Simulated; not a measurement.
**Ga2O3 (C2/m): Ga_i (6-fold void), q = +2**

Aim: the structure, spin and electronic states of Ga_i (6-fold void) in Ga2O3 (C2/m) with charge +2. The model is a cell of 120 host atoms with 1 Ga put in.

Program: an electronic-structure code. Level of theory: plane-wave PAW DFT, r2SCAN and PBEsol; relaxation and single points of a defect supercell at fixed charge in a uniform background. Results are calculated unless marked as measured.

In doubt: warnings of the run leave room for a lower electronic state (step 2), so energies may not be the lowest and differences between runs may mislead.

## 1. The starting structure

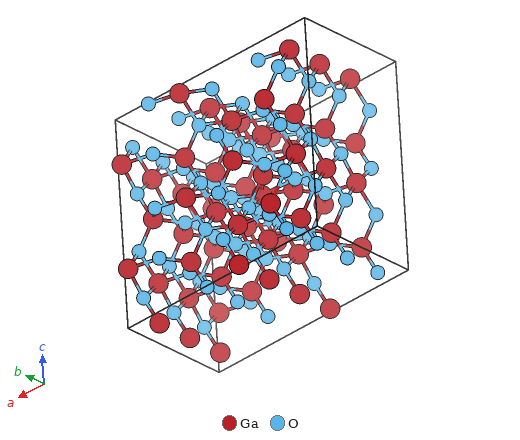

The starting structure, seen from a free direction (gallium red, oxygen blue). Some periodic images of atoms are drawn too.

The cell holds 121 atoms: 49 Ga and 72 O. Its edges and angles: a = 12.253 Å, b = 9.117 Å, c = 11.616 Å, α = 90.0°, β = 103.8°, γ = 90.0°. It derives from Ga2O3 (space group C2/m). Nearest the centre at fractional (0.678, 0.667, 0.380): Ga121 at 0.00 Å, O96 at 1.90 Å, O56 at 1.90 Å, Ga88 at 1.90 Å, Ga48 at 1.90 Å, O100 at 1.90 Å, O90 at 2.11 Å, Ga84 at 2.55 Å. The cell carries charge +2.

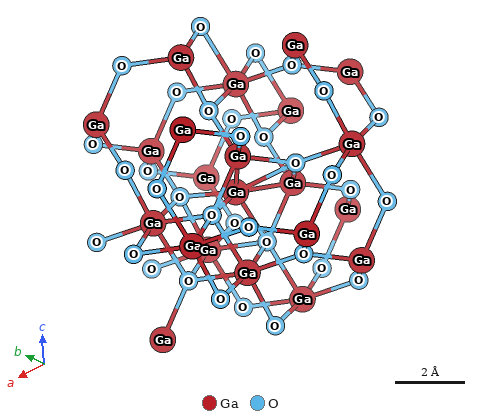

The atoms within 5 Å of the centre.

The host's dielectric constants go in as inputs: (4.07, 4.18, 4.18) for the electrons alone, principal values (10.78, 10.83, 13.86) with the ions, computed on the host (DFPT, PBEsol, on the r2SCAN cell), and a cell off the functional's own equilibrium shifts the ionic part.

The cell's shortest repeat is 9.1 Å.

The run is spin-polarised, with the moment locked to 1 μB.

## 2. Geometry, r2SCAN

Random displacements of about 0.05 Å break the site symmetry at the start, so that the relaxation can reach a distorted minimum if there is one. Forces are taken at one point at (¼, ¼, ¼). The cell holds 2 electrons fewer than the neutral one, with a uniform background that keeps it neutral on the whole. The electron count is odd, so at least one spin is unpaired; this run locks the moment at 1 μB.

qp2_M1.relax/input.yaml reads:

```yaml
crystal:
  lattice:
    - [12.25319083, 0.0, -0.00523009]
    - [0.0, 3.03896096, 0.0]
    - [-1.38346229, 0.0, 5.64095242]
  atoms:
    - { symbol: Ga, position: [0.34129147, 0.0, 0.68554557] }
    - { symbol: Ga, position: [0.84129147, 0.5, 0.68554557] }
    - { symbol: Ga, position: [0.15870853, 0.5, 0.31445443] }
    - { symbol: Ga, position: [0.65870853, 0.0, 0.31445443] }
    - { symbol: Ga, position: [0.4094761, 0.5, 0.2051927] }
    - { symbol: Ga, position: [0.9094761, 0.0, 0.2051927] }
    - { symbol: Ga, position: [0.0905239, 0.0, 0.7948073] }
    - { symbol: Ga, position: [0.5905239, 0.5, 0.7948073] }
    - { symbol: O, position: [0.003746, 0.5, 0.74380369] }
    - { symbol: O, position: [0.503746, 0.0, 0.74380369] }
    - { symbol: O, position: [0.496254, 0.0, 0.25619631] }
    - { symbol: O, position: [0.996254, 0.5, 0.25619631] }
    - { symbol: O, position: [0.32666853, 0.5, 0.43647625] }
    - { symbol: O, position: [0.82666853, 0.0, 0.43647625] }
    - { symbol: O, position: [0.17333147, 0.0, 0.56352375] }
    - { symbol: O, position: [0.67333147, 0.5, 0.56352375] }
    - { symbol: O, position: [0.16419004, 0.0, 0.10911846] }
    - { symbol: O, position: [0.66419004, 0.5, 0.10911846] }
    - { symbol: O, position: [0.33580996, 0.5, 0.89088154] }
    - { symbol: O, position: [0.83580996, 0.0, 0.89088154] }
  supercell: [1, 3, 2]
  defects:
    - { interstitial: { symbol: Ga, position: [0.677995, 0.666667, 0.38046] } }
total_charge: 2
basis:
  ecutwfc: 500
  xc_grid: 2
hamiltonian:
  xc: r2scan
  pseudopotentials: { kind: paw, paw: { folder: soft_1 } }
kpoints:
  mp_grid: { grid: [1, 1, 1], shift: [0.25, 0.25, 0.25] }
magnetization:
  spin_polarized: true
  initial_magnetization: 1
  spin_locking: { lock_magnetization: hard }
scf:
  occupations: { method: fixed }
  max_iter: 60
output:
  forces: true
  charged_corrections:
    epsilon: [4.07, 4.18, 4.18]
    static_epsilon: [[11.02, 0.0, -0.83], [0.0, 10.83, 0.0], [-0.83, 0.0, 13.62]]
relax:
  f_tol: 0.02
  max_steps: 80
  random_displacement: { amplitude: 0.05, seed: 2961 }
checkpoint:
  write: "../qp2_M1.relax.run"
  compress: false
  write_wavefunctions: true
  write_every: 100000
```

Command:

```bash
$ dft run input.yaml --threads 32 --pin off --max-ram 56524MiB --backend cuda --events-out ev --progress --plain --runs-dir out --max-vram 78GiB
```

The program printed:

```text
[... repeated set-up lines and file paths are left out, and long positions are rounded to six places ...]
Warning: This run holds its total moment fixed (magnetization.spin_locking.lock_magnetization: hard) and mixes its density by anderson or broyden (scf.mixing.algorithm, typed or taken by auto). Slabs  [...]
Engine: dft, aarch64-unknown-linux-gnu
[...]
Pseudopotential: Ga, paw, valence charge 13, recommended cutoff 500 eV (meta_gga), soft_1/Ga.paw
Pseudopotential: O, paw, valence charge 6, recommended cutoff 500 eV (meta_gga), soft_1/O.paw
Functional definition: r2SCAN
[...]
Crystal: 121 atoms, lattice volume = 1260.180 Å³
Basis set: ecut = 500 eV, 32007 PW (Γ), exchange–correlation on 180×144×180 points (8 copies of the dense FFT grid, shifted against one another)
Bands: 655, of which v1, the nominal top of the filled ones, is band 534 counted from 1 (533 counted from 0)
[...]
k-points: 1
[...]
SCF 3 converged in 10 iterations: F = -226739.976212 eV  dr2 = 2.28e-6
[...]
SCF 6 converged in 9 iterations: F = -226740.910577 eV  dr2 = 1.73e-6
[...]
relax step   7: F+E_penalty+E_count = -226741.04114062 eV  Δ(F+E_penalty+E_count) = -1.306e-1 eV  max|allowed force component| = 3.699e-1 eV/Å  Δτ_max = 0.1906 Å  (8 SCF iters, dr2 threshold 5.21e-5 e [...]
[... the SCF cycles and remarks between the steps are left out from here to the last step ...]
relax step  10: F+E_penalty+E_count = -226741.40082772 eV  Δ(F+E_penalty+E_count) = -9.361e-2 eV  max|allowed force component| = 3.805e-1 eV/Å  Δτ_max = 0.2000 Å  (8 SCF iters, dr2 threshold 1.00e-4 e [...]
[...]
SCF 12 converged in 11 iterations: F = -226741.468509 eV  dr2 = 6.45e-8
[...]
SCF 15 converged in 10 iterations: F = -226741.491844 eV  dr2 = 3.39e-8
[...]
relax step  16: F+E_penalty+E_count = -226741.49243765 eV  Δ(F+E_penalty+E_count) = -5.938e-4 eV  max|allowed force component| = 1.352e-2 eV/Å  Δτ_max = 0.0070 Å  (9 SCF iters, accepted)
[...]
```

It took 35 s on 1 × NVIDIA GB200 with 32 threads of Arm Neoverse V2, shared host; peak memory 4.1 GiB.

The steps of the relaxation:

```tsv
step	energy less that of the first step (eV)	largest force component (eV/Å)
1	0.0000	13.4370
2	-7.8514	4.7400
3	-10.1136	2.2141
4	-10.6810	0.6493
5	-10.9077	0.4830
6	-11.0480	0.3320
7	-11.1785	0.3699
8	-11.4030	0.3149
9	-11.4446	0.7717
10	-11.5382	0.3805
11	-11.5068	0.8033
12	-11.6059	0.2006
13	-11.6270	0.0651
14	-11.6220	0.2370
15	-11.6292	0.0444
16	-11.6298	0.0135
```

Relaxation steps 11, 14 were tried and not accepted.

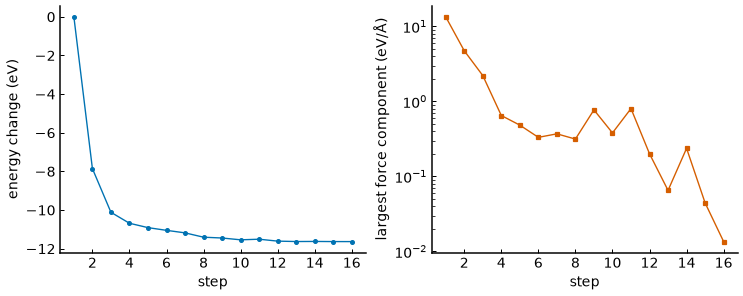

Energy and largest force along the relaxation.

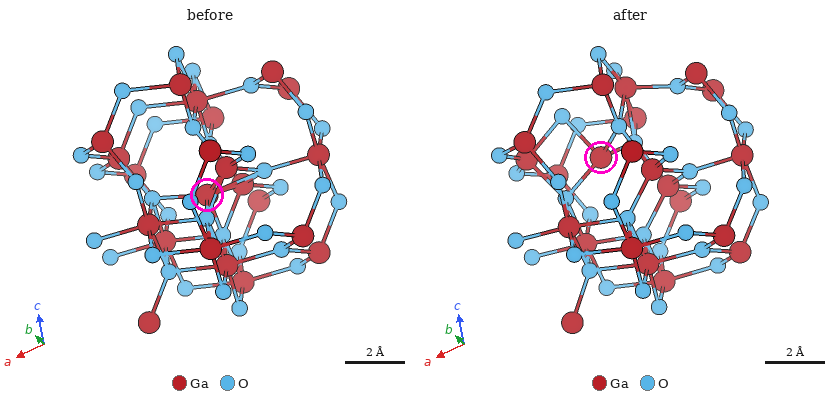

Before and after: the atoms that start within 5 Å of the centre. Ga121, which moves most, is ringed if it is among them.

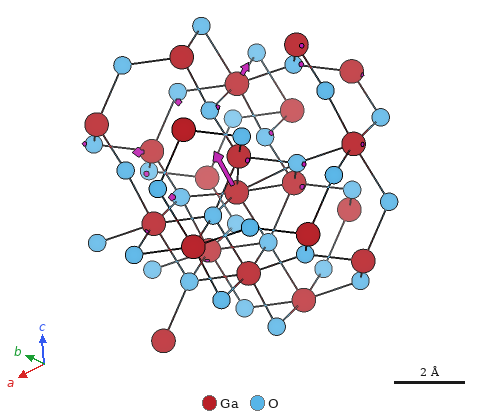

Displacements in the relaxation from the typed sites near the centre, scaled, the mean shift taken out; the longest in the cell stands for 1.65 Å.

The atoms that moved most (Å, from the sites as typed, ahead of the random displacement, the mean shift of all atoms taken out):

```tsv
atom	dx	dy	dz	length
Ga121	0.330	0.001	1.622	1.655
Ga104	-0.436	0.000	0.343	0.555
Ga106	0.459	0.000	0.200	0.500
O114	0.068	0.000	-0.282	0.290
O100	0.259	0.000	0.128	0.289
O111	-0.173	0.000	-0.079	0.190
O112	0.122	0.120	0.038	0.175
O72	0.122	-0.120	0.038	0.175
```

The largest force component ends at 0.0135 eV/Å, within the tolerance of 0.02 eV/Å. The energy fell by 11.63 eV, counted from the randomly displaced start.

Neighbours of Ga121 at the end:

```tsv
atom	distance (Å)
O100	1.848
O78	1.906
O118	1.906
O114	2.006
Ga104	2.554
Ga106	2.588
Ga48	2.671
Ga88	2.672
```

## 3. Single point

Defect states can disperse in a cell of this size, so the energy is taken again at a 2×2×2 shifted mesh, on the relaxed structure. This run also reports how far each state near the gap is spread, and the spin density at the nuclei.

The sampling is now a 2×2×2 shifted mesh.

qp2_M1.point/input.yaml reads:

```yaml
crystal:
  checkpoint: "../qp2_M1.relax.run"
  host: checkpoint
total_charge: 2
basis:
  ecutwfc: 500
  xc_grid: 2
hamiltonian:
  xc: r2scan
  pseudopotentials: { kind: paw, paw: { folder: soft_1 } }
kpoints:
  mp_grid: { grid: [2, 2, 2], shift: [0.5, 0.5, 0.5] }
magnetization:
  spin_polarized: true
  initial_magnetization: 1
  spin_locking: { lock_magnetization: hard }
scf:
  occupations: { method: fermi_dirac, width: 0.01 }
  max_iter: 60
output:
  forces: true
  eigenvalues: true
  charged_corrections:
    epsilon: [4.07, 4.18, 4.18]
    static_epsilon: [[11.02, 0.0, -0.83], [0.0, 10.83, 0.0], [-0.83, 0.0, 13.62]]
    defect_position: [0.677995, 0.666667, 0.38046]
  eigenstates: { localisation: true }
  populations: true
  efg: {}
checkpoint:
  read: "../qp2_M1.relax.run"
  write: "../qp2_M1.point.run"
  compress: false
  write_wavefunctions: false
  write_every: 100000
```

The program printed:

```text
[...]
crystal.checkpoint: the structure is that of <dir>, a `relax` run, at its step 16: its result, under r2scan at a charge of 2 e; 121 atoms read, 0 with a starting moment; crystal.structure_sha256 for t [...]
[...]
Crystal: 121 atoms, lattice volume = 1260.180 Å³
Basis set: ecut = 500 eV, 32007 PW (Γ), exchange–correlation on 180×144×180 points (8 copies of the dense FFT grid, shifted against one another)
Bands: 655, of which v1, the nominal top of the filled ones, is band 534 counted from 1 (533 counted from 0)
[...]
k-points: 4 of 8 (time reversal used)
[...]
SCF iter   1: F=—  HF=-226741.491311 eV  |F-HF|=—  |Δ(HF+E_count)|=         —  Δρ=1.39e-4 (↑1.39e-4 ↓3.88e-5)  dr2=8.10e-4  dr2_τ=3.42e-6  dr2_m=6.33e-5  M=1.000 μB ∫|m|=1.129 μB  β_m=1.20  ethr=1.26e [...]
[...]
SCF 1 converged in 8 iterations: F = -226741.494077 eV  dr2 = 1.57e-8
[...]
SCF converged after 8 iterations
[...]
--- Löwdin populations: 121 sites ---
[...]
spilling = 0.002652 (of n_electrons = 1067.000000)
[...]
```

Elapsed: 18 s, on 1 × NVIDIA GB200 with 32 threads; peak memory 5.3 GiB; 4.7 min of CPU time.

Under r2SCAN at a 2×2×2 shifted mesh the largest force component on this structure is 0.03 eV/Å.

From eigenstates.tsv, first k-point; energies on the run's zero. The participation number counts the atoms that a state is spread over, of 121; bands count from 0.

```tsv
spin	band	energy (eV)	occupation	participation	largest share on	share
down	527	7.701	1.00	26.2	O30	0.08
down	528	7.720	1.00	35.2	O52	0.05
down	529	7.761	1.00	37.2	O91	0.06
down	530	7.780	1.00	29.4	O11	0.08
down	531	7.820	1.00	13.7	O32	0.14
down	532	7.875	1.00	32.9	O19	0.09
down	533	11.392	0.00	39.5	Ga121	0.10
down	534	12.201	0.00	55.2	Ga121	0.09
down	535	12.627	0.00	93.9	Ga104	0.02
down	536	12.924	0.00	60.8	Ga121	0.07
down	537	13.350	0.00	61.8	Ga104	0.06
up	528	7.715	1.00	35.0	O69	0.06
up	529	7.753	1.00	37.4	O57	0.05
up	530	7.775	1.00	28.8	O11	0.08
up	531	7.817	1.00	13.4	O32	0.15
up	532	7.870	1.00	32.2	O19	0.09
up	533	10.682	1.00	11.3	Ga121	0.23
up	534	11.921	0.00	95.5	Ga121	0.04
up	535	12.588	0.00	97.4	Ga104	0.03
up	536	12.760	0.00	89.4	Ga121	0.03
up	537	13.259	0.00	63.8	Ga104	0.06
up	538	13.657	0.00	55.4	Ga104	0.09
```

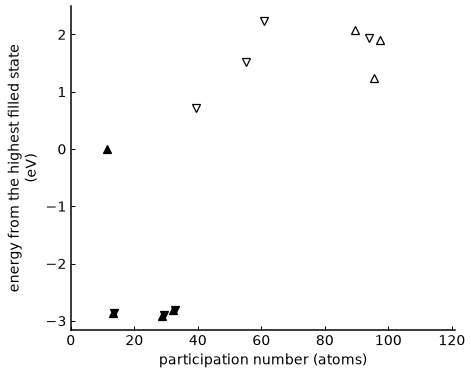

States next to the filling edge at the first k-point: energy against spread. Filled marks are occupied, open marks empty; triangles up and down are the spins.

Under r2SCAN at the first k-point of a 2×2×2 shifted mesh, the highest filled state is spin up, spread over 11 of 121 atoms, and the lowest empty one, 0.71 eV above it, is spin down, spread over 39 of 121 atoms.

The largest moments in the atoms' spheres: O118 0.07, O78 0.07, O100 0.07, Ga121 0.05, O90 0.04, O56 0.03 μB.

Isotropic hyperfine couplings from the contact spin densities (Fermi contact term with core polarisation, no dipolar part), the largest:

```tsv
atom	isotope	distance from the centre (Å)	contact spin density (e/Å³)	A (MHz)
Ga121	69Ga	1.66	14.5	2307.8
Ga64	69Ga	4.51	1.67	265.9
Ga24	69Ga	4.51	1.66	265.2
Ga48	69Ga	1.95	1.47	234.4
Ga88	69Ga	1.95	1.46	233.2
O78	17O	2.60	1.80	-161.3
O118	17O	2.60	1.79	-161.2
Ga81	69Ga	4.14	0.914	145.7
O100	17O	2.19	1.12	-100.4
Ga104	69Ga	3.76	0.580	92.5
```

## 4. Single point, PBEsol

PBEsol on the same structure is run to see how far the result rests on the functional, though not on the errors that semilocal functionals share; the sampling changes too, to one point at (¼, ¼, ¼), so differences hold both changes.

The sampling is now one point at (¼, ¼, ¼).

qp2_M1.pbesol/input.yaml reads:

```yaml
crystal:
  checkpoint: "../qp2_M1.relax.run"
  host: checkpoint
total_charge: 2
basis:
  ecutwfc: 420
  xc_grid: 2
hamiltonian:
  xc: pbesol
  pseudopotentials: { kind: paw, paw: { folder: soft_1 }, xc_functional: pbe }
kpoints:
  mp_grid: { grid: [1, 1, 1], shift: [0.25, 0.25, 0.25] }
magnetization:
  spin_polarized: true
  initial_magnetization: 1
  spin_locking: { lock_magnetization: hard }
scf:
  occupations: { method: fermi_dirac, width: 0.01 }
  max_iter: 60
output:
  forces: true
  eigenvalues: true
  charged_corrections:
    epsilon: [4.07, 4.18, 4.18]
    static_epsilon: [[11.02, 0.0, -0.83], [0.0, 10.83, 0.0], [-0.83, 0.0, 13.62]]
    defect_position: [0.677995, 0.666667, 0.38046]
checkpoint:
  write: "../qp2_M1.pbesol.run"
  compress: false
  write_wavefunctions: false
  write_every: 100000
```

The program printed:

```text
[...]
Crystal: 121 atoms, lattice volume = 1260.180 Å³
Basis set: ecut = 420 eV, 24677 PW (Γ), exchange–correlation on 180×128×160 points (8 copies of the dense FFT grid, shifted against one another)
Bands: 655, of which v1, the nominal top of the filled ones, is band 534 counted from 1 (533 counted from 0)
[...]
spin=Collinear: Resta preconditioning applied to the charge; magnetization (m = ρ↑ − ρ↓) channel mixes plain (no charge-response kernel on spin).
SCF iter   2: F=—  HF=-223877.921462 eV  |F-HF|=—  |Δ(HF+E_count)|=    1.72e1  Δρ=4.12e-2 (↑4.02e-2 ↓4.12e-2)  dr2=3.94e1  dr2_m=4.94e-2  M=1.000 μB ∫|m|=1.053 μB  β_m=0.58  ethr=3.10e-3  ⟨swp⟩=2.5  H [...]
[...]
SCF iter   5: F=—  HF=-223862.714334 eV  |F-HF|=—  |Δ(HF+E_count)|=   1.98e-1  Δρ=1.49e-3 (↑1.47e-3 ↓1.49e-3)  dr2=7.06e-2  dr2_m=7.68e-6  M=1.000 μB ∫|m|=1.076 μB  β_m=0.81  ethr=2.30e-5  ⟨swp⟩=3.0   [...]
SCF iter   6: F=—  HF=-223862.718829 eV  |F-HF|=—  |Δ(HF+E_count)|=   4.50e-3  Δρ=2.13e-4 (↑2.13e-4 ↓2.00e-4)  dr2=1.96e-3  dr2_m=6.49e-6  M=1.000 μB ∫|m|=1.078 μB  β_m=0.89  ethr=6.62e-6  ⟨swp⟩=2.0   [...]
[...]
SCF 1 converged in 12 iterations: F = -223862.725968 eV  dr2 = 3.16e-8
[...]
SCF converged after 12 iterations
[...]
```

It took 3.2 s on 1 × NVIDIA GB200 with 32 threads; peak memory 1.6 GiB.

Under PBEsol at one point at (¼, ¼, ¼) the largest force component on this structure is 0.30 eV/Å, so it isn't at rest in these settings. Filled and empty levels lie 0.31 eV apart, against 0.71 eV under r2SCAN at the same k-points.

The largest moments in the atoms' spheres: O118 0.06, O100 0.06, O78 0.06, Ga121 0.04, O90 0.03, O56 0.03 μB.

From the caveats of place-levels on the r2SCAN run of this state at a 2×2×2 shifted mesh, each cut to its opening words:

- charge +2 (1 μB): it parts from the run at its places by a charge that spreads by about 3.6 Å along one vector (2 Å or more is wide), by its potential at epsilon [4.07, 4.18, [...]
- charge +2 (1 μB): the far atoms show a dipole or second moment of the defect's charge, for which the correction takes or leaves out 0.062 eV: further moments aren't read, and [...]
- charge +2 (1 μB): its displacements don't fall off away from the defect: farther atoms stand 0.038 Å off the host's places
- charge +2 (1 μB): flagged: stability check not made

## 5. Results

| Quantity | Value |
| --- | --- |
| charge | +2 |
| total moment | 1.00 μB, locked in the input |
| energy gained in the first finished relaxation of this state as set up | 11.63 eV, from the start as set up |
| largest displacement from the places given at the start (r2SCAN) | 1.65 Å |
| neighbours of Ga121 (r2SCAN) | O 1.85, O 1.91, O 1.91, O 2.01, Ga 2.55, Ga 2.59 Å |
| correction by place-levels, image charge and alignment (r2SCAN) | 1.00 eV |
| highest filled state at the first k-point | spin up, spread over 11 of 121 atoms |
| lowest empty state at the first k-point | 0.71 eV above it, spin down, spread over 39 of 121 atoms |
| largest contact hyperfine coupling | 2308 MHz (69Ga, Ga121) |

What this shows: At charge +2 the cell relaxes by 11.63 eV from its start (a figure that depends in part on that start) in its first finished relaxation; after the last one (r2SCAN) atoms stand up to 1.65 Å from the places given at the start; at the first k-point the highest filled state is spread over 11 of 121 atoms and the lowest empty one lies 0.71 eV above it. place-levels (r2SCAN) holds charge +2 at 1 μB, and puts (+3/+2) at 2.44 eV and (+2/+1) at 2.54 eV above the valence top, with a gap of 3.04 eV. The energy fell by 11.630 eV from the randomly displaced start; against the sites as typed, Ga121 ends farthest off, by 1.65 Å, once the mean shift is taken out. Ga121 ends 1.66 Å from where it was put, so the defect's name tells the start alone. Against a neutral run at the same places, place-levels reads the difference in charge as wide (3.60 Å where it is widest against the cell, wide from 1.95 Å); the carrier so read can be that of either run. What this leaves open: r2SCAN makes the gap too small and tends to spread out bound carriers.

[Logs are printed without paths, hosts, clocks, repeated set-up lines and the standing remarks that a program may print on its own settings, such as how far it seeks lower states.]

[Hosts, paths, dates, database ids (printed as entryN), source tags and the programs' standing remarks are cut or masked in the printed files.]

[A defect's name tells the site on which it was built; relaxed atoms can leave that site.]

[For some hosts the program warned that the k-mesh of the response run may be too coarse for force constants and the static dielectric constant; such warnings are not shown here.]
